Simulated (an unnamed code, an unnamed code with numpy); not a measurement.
# Band extrema and thermoelectric coefficients of TiO2, part 4 of 4

Aim: where do the bands of TiO2 have their extrema, how heavy are electrons and holes, and what Seebeck coefficient follows?

unnamed code; DFT PBEsol, scalar-relativistic, plane waves, PAW; PAW set soft_1.

So far, gap on the ground-state mesh (eV): step 2 (a first look on a coarse mesh) 2.50; step 3 (relaxing cell and atoms, k-mesh 4×8×6, smearing width 0.02 eV) 2.57; step 8 (k-mesh 4×8×6, smearing width 0.01 eV, other band count) 2.57.

**9. Boltzmann transport at constant relaxation time**

The bands are interpolated by star functions and summed on a fine mesh. With rigid bands and one relaxation time τ, the Seebeck coefficient is free of τ and the conductivities scale with it.

This step: DFT PBEsol, scalar-relativistic, plane waves, PAW; PAW set soft_1 (unnamed code with numpy post-processing).

This step gave:

```yaml
hole_density_of_states_mass_at_300_k: 3.36 m_e, all valleys
electron_density_of_states_mass_at_300_k: 4.73 m_e, all valleys; rough where light
gap_used: 2.567 eV
```

Rigid bands, constant relaxation time; rows that the mesh does not resolve are left out. Transport, by row, the first 40 of 48 rows:

```csv
T (K),"doping (cm^-3, + holes)",mu - E_VBM (eV),S x (uV/K),S y (uV/K),S z (uV/K),sigma/tau x (1/(Ω m s)),sigma/tau y (1/(Ω m s)),sigma/tau z (1/(Ω m s)),kappa_e/tau x (W/(m K s)),kappa_e/tau y (W/(m K s)),kappa_e/tau z (W/(m K s)),S² sigma/tau x (W/(m K² s)),S² sigma/tau y (W/(m K² s)),S² sigma/tau z (W/(m K² s)),"R_H, B along z (cm³/C)",Lorenz number (1e-8 V²/K²),conductivity mass (m_e),minority/majority carriers,mean S with tau ~ 1/DOS (uV/K)
300,-1.00e21,2.641,-121.8,-90.1,-125.3,1.20e19,1.67e19,6.44e18,7.73e13,1.00e14,4.62e13,1.78e11,1.36e11,1.01e11,-0.00617,2.12,2.41,6.60e-46,-58.2
300,-3.00e20,2.584,-208.8,-172.5,-208.7,3.44e18,5.98e18,1.87e18,2.09e13,3.01e13,1.19e13,1.50e11,1.78e11,8.16e10,-0.0206,1.86,2.25,2.00e-44,-144.7
300,-1.00e20,2.547,-296.8,-261,-297.7,1.12e18,2.10e18,6.10e17,6.79e12,9.94e12,3.77e12,9.88e10,1.43e11,5.40e10,-0.0618,1.78,2.21,2.50e-43,-229.5
300,-3.00e19,2.513,-397.6,-362.4,-399.2,3.34e17,6.41e17,1.81e17,2.02e12,2.97e12,1.11e12,5.28e10,8.42e10,2.89e10,-0.206,1.76,2.19,3.10e-42,-328.7
300,-1.00e19,2.484,-491.3,-456.4,-493.3,1.11e17,2.15e17,6.02e16,6.73e11,9.88e11,3.68e11,2.69e10,4.48e10,1.47e10,-0.619,1.75,2.19,2.90e-41,-422
300,-3.00e18,2.452,-594.8,-559.9,-596.8,3.34e16,6.46e16,1.80e16,2.02e11,2.96e11,1.10e11,1.18e10,2.03e10,6.43e9,-2.06,1.75,2.19,3.30e-40,-525.2
300,-1.00e18,2.424,-689.3,-654.5,-691.4,1.11e16,2.15e16,6.01e15,6.72e10,9.88e10,3.67e10,5.28e9,9.23e9,2.87e9,-6.19,1.75,2.19,2.90e-39,-619.8
300,-1.00e17,2.364,-887.7,-852.9,-889.8,1.11e15,2.16e15,6.01e14,6.72e9,9.88e9,3.67e9,8.76e8,1.57e9,4.76e8,-61.9,1.75,2.19,3.00e-37,-818.1
300,1.00e17,0.1898,844.4,872,836.3,1.97e15,4.76e14,1.71e15,1.34e10,3.32e9,9.72e9,1.40e9,3.62e8,1.20e9,59.6,2.12,2.04,3.00e-37,789.4
300,1.00e18,0.1303,646.1,673.6,637.9,1.97e16,4.76e15,1.71e16,1.34e11,3.32e10,9.72e10,8.21e9,2.16e9,6.95e9,5.96,2.12,2.04,2.90e-39,591
300,3.00e18,0.1017,551.7,579.1,543.4,5.89e16,1.43e16,5.12e16,4.01e11,9.97e10,2.92e11,1.79e10,4.79e9,1.51e10,1.99,2.12,2.04,3.30e-40,496.6
300,1.00e19,0.0702,448.7,475.7,440.1,1.96e17,4.77e16,1.70e17,1.34e12,3.33e11,9.74e11,3.95e10,1.08e10,3.30e10,0.596,2.13,2.04,2.90e-41,393.5
300,3.00e19,0.0405,356.4,382,346.9,5.85e17,1.44e17,5.09e17,4.02e12,1.01e12,2.94e12,7.43e10,2.10e10,6.13e10,0.199,2.15,2.05,3.10e-42,300.8
300,1.00e20,0.0051,260.7,281.9,248.1,1.92e18,4.93e17,1.68e18,1.35e13,3.49e12,9.91e12,1.31e11,3.92e10,1.03e11,0.0597,2.19,2.07,2.30e-43,204.1
300,3.00e20,-0.035,185.7,197.3,167,5.74e18,1.57e18,4.88e18,4.03e13,1.14e13,3.04e13,1.98e11,6.12e10,1.36e11,0.0197,2.24,2.08,1.60e-44,129.5
300,1.00e21,-0.1023,111.7,122.8,95.9,2.17e19,6.14e18,1.58e19,1.33e14,4.60e13,9.99e13,2.70e11,9.26e10,1.46e11,0.00569,2.13,1.94,3.60e-46,72.1
600,-1.00e21,2.604,-201.9,-174.4,-222.8,1.06e19,1.32e19,6.29e18,1.09e14,1.48e14,7.90e13,4.33e11,4.01e11,3.12e11,-0.00574,1.86,2.81,6.00e-23,-120.3
600,-3.00e20,2.527,-297.8,-264.5,-315.6,3.25e18,4.42e18,1.88e18,3.35e13,4.58e13,2.40e13,2.88e11,3.09e11,1.88e11,-0.0197,1.8,2.65,8.90e-22,-215.4
600,-1.00e20,2.466,-390.1,-355.2,-407.1,1.09e18,1.53e18,6.26e17,1.12e13,1.54e13,7.97e12,1.66e11,1.93e11,1.04e11,-0.0596,1.78,2.61,8.80e-21,-307.3
600,-3.00e19,2.402,-493,-457.6,-509.7,3.27e17,4.64e17,1.88e17,3.36e12,4.61e12,2.39e12,7.94e10,9.71e10,4.87e10,-0.199,1.77,2.59,1.00e-19,-410.1
600,-1.00e19,2.345,-587.4,-551.9,-604,1.09e17,1.55e17,6.25e16,1.12e12,1.54e12,7.95e11,3.76e10,4.73e10,2.28e10,-0.597,1.76,2.59,9.10e-19,-504.5
600,-3.00e18,2.282,-691,-655.5,-707.7,3.27e16,4.66e16,1.88e16,3.36e11,4.61e11,2.39e11,1.56e10,2.00e10,9.39e9,-1.99,1.76,2.59,1.00e-17,-608.1
600,-1.00e18,2.225,-785.7,-750.2,-802.3,1.09e16,1.55e16,6.25e15,1.12e11,1.54e11,7.95e10,6.72e9,8.74e9,4.02e9,-5.98,1.76,2.59,9.20e-17,-702.8
600,-1.00e17,2.106,-984.1,-948.6,-1001,1.09e15,1.55e15,6.25e14,1.12e10,1.54e10,7.95e9,1.05e9,1.40e9,6.26e8,-59.8,1.76,2.59,9.20e-15,-901.2
600,1.00e17,0.4352,948.1,989.5,931.8,2.00e15,6.15e14,1.54e15,2.05e10,9.27e9,1.55e10,1.80e9,6.02e8,1.34e9,58.4,1.81,2.03,9.20e-15,885.5
600,1.00e18,0.3161,749.7,791.1,733.4,2.00e16,6.15e15,1.54e16,2.05e11,9.27e10,1.55e11,1.12e10,3.85e9,8.29e9,5.84,1.81,2.03,9.20e-17,687.1
600,3.00e18,0.2592,655.1,696.5,638.8,6.00e16,1.85e16,4.62e16,6.14e11,2.78e11,4.64e11,2.58e10,8.95e9,1.89e10,1.95,1.81,2.03,1.00e-17,592.5
600,1.00e19,0.1967,551.5,592.9,535.2,2.00e17,6.16e16,1.54e17,2.05e12,9.29e11,1.54e12,6.09e10,2.17e10,4.41e10,0.584,1.81,2.03,9.10e-19,489
600,3.00e19,0.1391,457.2,498.6,441,6.00e17,1.85e17,4.61e17,6.13e12,2.79e12,4.63e12,1.26e11,4.61e10,8.96e10,0.195,1.81,2.03,1.00e-19,395
600,1.00e20,0.0742,354.8,396.2,338.8,2.00e18,6.25e17,1.53e18,2.03e13,9.39e12,1.54e13,2.52e11,9.82e10,1.75e11,0.0584,1.81,2.03,8.50e-21,293.6
600,3.00e20,0.0099,263.4,305.2,248.1,6.04e18,1.94e18,4.52e18,6.01e13,2.88e13,4.58e13,4.19e11,1.80e11,2.78e11,0.0194,1.8,2.03,8.20e-22,204.9
600,1.00e21,-0.0765,166,213,155.4,2.03e19,7.07e18,1.43e19,1.95e14,1.02e14,1.48e14,5.61e11,3.21e11,3.47e11,0.00578,1.78,2.02,4.60e-23,115.7
900,-1.00e21,2.546,-244.7,-232.7,-269.2,8.86e18,1.05e19,5.79e18,1.01e14,1.53e14,7.39e13,5.30e11,5.68e11,4.20e11,-0.00555,1.45,3.36,5.00e-15,-170
900,-3.00e20,2.443,-345.2,-328.8,-369.2,2.74e18,3.37e18,1.75e18,3.14e13,4.80e13,2.31e13,3.27e11,3.64e11,2.39e11,-0.0191,1.45,3.23,6.30e-14,-268.5
900,-1.00e20,2.355,-438.9,-421.2,-462.7,9.22e17,1.15e18,5.86e17,1.06e13,1.62e13,7.80e12,1.78e11,2.03e11,1.25e11,-0.0579,1.45,3.19,5.80e-13,-361.6
900,-3.00e19,2.261,-542.3,-524.1,-566,2.77e17,3.46e17,1.76e17,3.18e12,4.87e12,2.35e12,8.16e10,9.52e10,5.64e10,-0.194,1.45,3.17,6.60e-12,-464.8
900,-1.00e19,2.175,-636.9,-618.6,-660.5,9.25e16,1.16e17,5.87e16,1.06e12,1.63e12,7.84e11,3.75e10,4.43e10,2.56e10,-0.581,1.45,3.17,5.90e-11,-559.3
900,-3.00e18,2.082,-740.6,-722.2,-764.2,2.78e16,3.48e16,1.76e16,3.19e11,4.88e11,2.35e11,1.52e10,1.81e10,1.03e10,-1.94,1.45,3.17,6.60e-10,-663
900,-1.00e18,1.997,-835.3,-816.9,-858.9,9.26e15,1.16e16,5.87e15,1.06e11,1.63e11,7.85e10,6.46e9,7.73e9,4.33e9,-5.82,1.45,3.17,5.90e-9,-757.7
900,-1.00e17,1.818,-1034,-1015,-1057,9.26e14,1.16e15,5.87e14,1.06e10,1.63e10,7.85e9,9.89e8,1.19e9,6.56e8,-58.2,1.45,3.16,5.90e-7,-956.1
```

Mean of the diagonal. The Seebeck coefficient by p-type doping:

```csv
p-type doping (cm^-3),300 K (μV/K),600 K (μV/K),900 K (μV/K)
1.0e17,851,956,1008
1.0e18,652,758,810
3.0e18,558,663,715
1.0e19,455,560,611
3.0e19,362,466,517
1.0e20,264,363,414
3.0e20,183,272,320
1.0e21,110,178,221
```

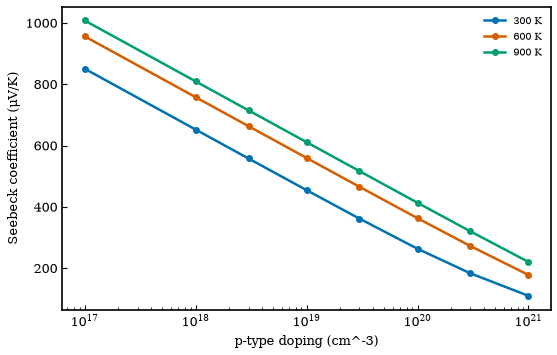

Seebeck coefficient against p-type doping.

The density of states has structure finer than the step of the table below, so its rows give means over 0.25 eV, whole bins alone (the curve runs from -1.5 to 4.06 eV). Peaks (eV: height): -0.620: 15.2, 3.100: 21.1, 3.740: 35.5.

Density of states against energy, zero at the valence-band maximum; means over each step:

```csv
energy (eV),density of states (states/eV/cell)
-1.25,10.0
-1.00,11.6
-0.75,11.7
-0.50,7.76
-0.25,4.50
0.00,0.680
0.25,0
0.50,0
0.75,0
1.00,0
1.25,0
1.50,0
1.75,0
2.00,0
2.25,0
2.50,0.331
2.75,6.08
3.00,17.2
3.25,12.8
3.50,12.2
3.75,16.7
```

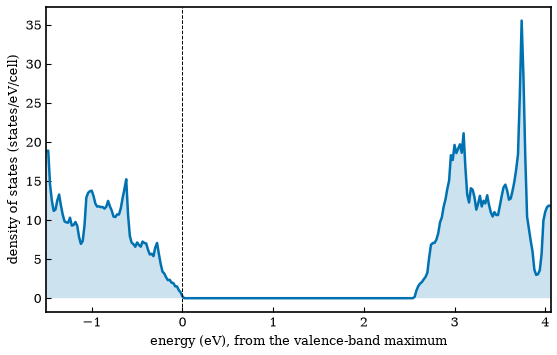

Density of states against energy.

Settings: bands on 6×14×10 points, 1229 star functions (5 a point), sums on 28×96×60; no shift of the gap.

The thermal density-of-states mass of electrons, 4.7 mₑ, agrees with 4.7 mₑ from the curvature and the valley count.

**10. Outcome**

```yaml
gap: 2.567 eV, indirect
valence_band_maximum: Γ–Y at 0.18
conduction_band_minimum: Γ–Y at 0.52
electron_masses_m: 1.4, 2.5, 7.58
electron_valleys: 2
hole_masses_m: 1.16, 1.44, 8.29
hole_valleys: 2
seebeck_coefficient_at_300_k_n_type_1e19_cm_minus3_x_y_z: -491, -456, -493 µV/K
seebeck_coefficient_at_300_k_p_type_1e19_cm_minus3_x_y_z: 449, 476, 440 µV/K
```

**Reading.** TiO2 has an indirect gap of 2.57 eV at this level, from Γ–Y at 0.18 to Γ–Y at 0.52, with conductivity masses of 2.4 mₑ (from the curvature) for electrons and 1.8 mₑ for holes. The conduction valley is strongly anisotropic: its heaviest mass is 5.4 times its lightest. A second conduction valley lies only 0.142 eV higher and fills at high doping or temperature. At 1e20 cm⁻³ and 300 K the power factor over τ is about equal for electrons and holes. Between 1e17 and 1e18 cm⁻³ the Seebeck coefficient of holes falls by 198 µV/K, the (k/e) ln 10 = 198 µV/K a decade of a non-degenerate gas. Semilocal functionals usually give gaps that are too small, and light masses that are too light along with them. The PAW files were made for PBE, whichever functional acts on the valence electrons.

Measured cost of this study's runs, whether or not they are used above (unnamed code, PBEsol, TiO2, 12 atoms, cutoff 600 eV), all on 4 threads of Arm Neoverse V2, shared host:

| run | k-mesh | dense mesh | runs | wall time |
| --- | --- | --- | --- | --- |
| SCF | 2×6×4 | – | 1 | 6.5 s |
| cell relaxation | 4×8×6 | – | 2 | 35 s to 3.5 min each |
| SCF, dense-mesh levels and bands, from a saved state | 4×8×6 | 6×14×10 | 1 | 54 s |
| SCF and states at listed k-points, from a saved state | 4×8×6 | – | 3 | 21 to 39 s each |

Each time is that of one step. Some steps read the files of earlier runs, which need not all be listed here.

[Launcher and loader lines and one remark on files are left out of these logs.]

[Logs are printed without paths, hosts, clocks, repeated set-up lines and the standing remarks that a program may print on its own settings, such as how far it seeks lower states.]

[Hosts, paths, dates, database ids (printed as entryN), source tags and the programs' standing remarks are cut or masked in the printed files.]
